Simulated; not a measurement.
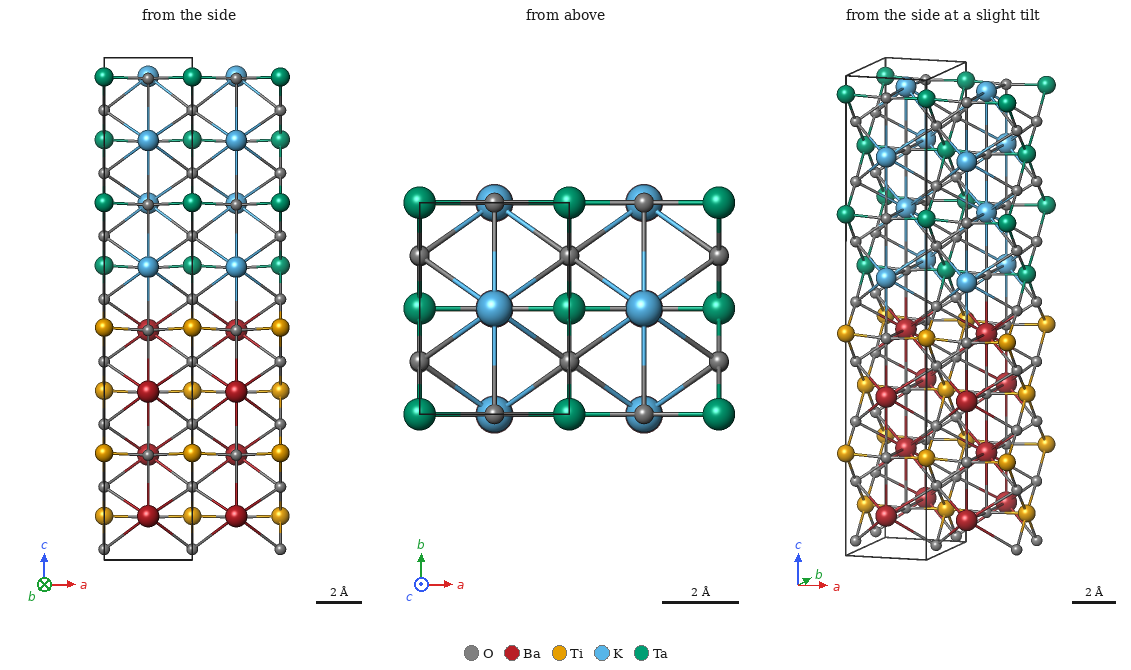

A ball-and-stick picture of a periodic stack of two materials, seen from the side, from above and from the side at a slight tilt; the box is the simulation cell in a reduced setting, and 2×1 cells are drawn in the plane (a layer on the cell's face shows at both ends).

Which crystals and which planes make up the interface?

BaTiO3 (1 1 0) (Pm-3m, 20 atoms) and KTaO3 (1 1 0) (Pm-3m, 20 atoms).

Give the in-plane cell and the period of the stack.

The in-plane vectors are 3.97 and 5.61 Å long, those of BaTiO3, to which KTaO3 is strained; the stack repeats after 22.6 Å.

The atoms and the stacking vector were relaxed with DFT PBEsol, scalar-relativistic, plane waves, PAW, the in-plane cell held. The two parents, named as they started, are listed structures, not always the stable forms, and thin layers can change their stacking on relaxation.

Run time: the PBEsol cell relaxation behind this (40 atoms in its input) needed 27 min (wall time) on 4 threads of Arm Neoverse V2, with a peak memory of 2.8 GiB. The host was shared, and the program was a development build.
